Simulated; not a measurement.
Consider C.

```
CELL_PARAMETERS angstrom
2.34150 0.00000 0.00000
-1.17075 2.02780 0.00000
0.00000 0.00000 6.90298
ATOMIC_POSITIONS crystal
C 0.00000 0.00000 0.75000
C 0.00000 0.00000 0.25000
C 0.33333 0.66667 0.75000
C 0.66667 0.33333 0.25000
```

Space group P6₃/mmc; a point of a scan over the structure, not its minimum; computed pressure about 50 GPa in this cell; PAW files of the earlier set (soft_1).

Level of theory: DFT PBEsol+D3(BJ), scalar-relativistic, plane waves, PAW.

Q: Predict the valence pseudo-density and electron localisation function between the atoms.

A: C–C (1.35 Å): the density is about 2.3 e/Å³ at the midpoint; the ELF peaks at about 0.95 between the atoms.

Q: Does the calculation give a band gap?

A: It is metallic or semimetallic at this level of theory: no gap opens.

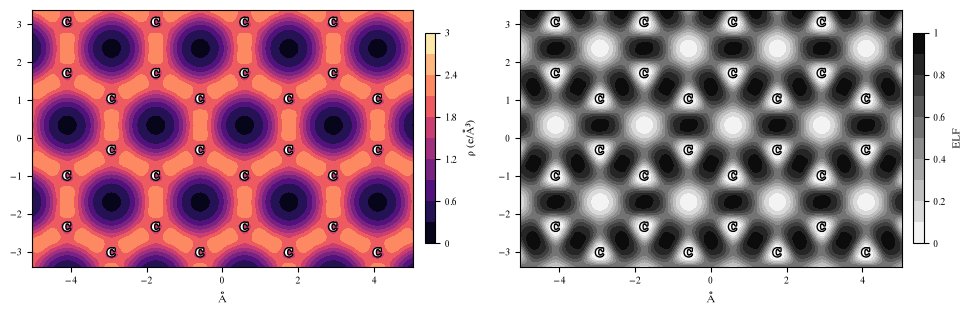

Computed valence pseudo-density and electron localisation function on the (001) plane of the conventional cell, in this order. 

Core electrons are frozen (PAW), and the valence fields are smoothed inside the atomic spheres.

The PBEsol+D3(BJ) single point behind this (4 atoms in its input) took 2.5 s on 2 threads of Intel Xeon 6975P-C (Granite Rapids), with a peak memory of 0.45 GiB. Command: `dft run input.yaml --threads 2 --pin off --max-ram 4096MiB --backend cpu --events-out ev --progress --plain --runs-dir out`. The host was shared, and the program was a development build.
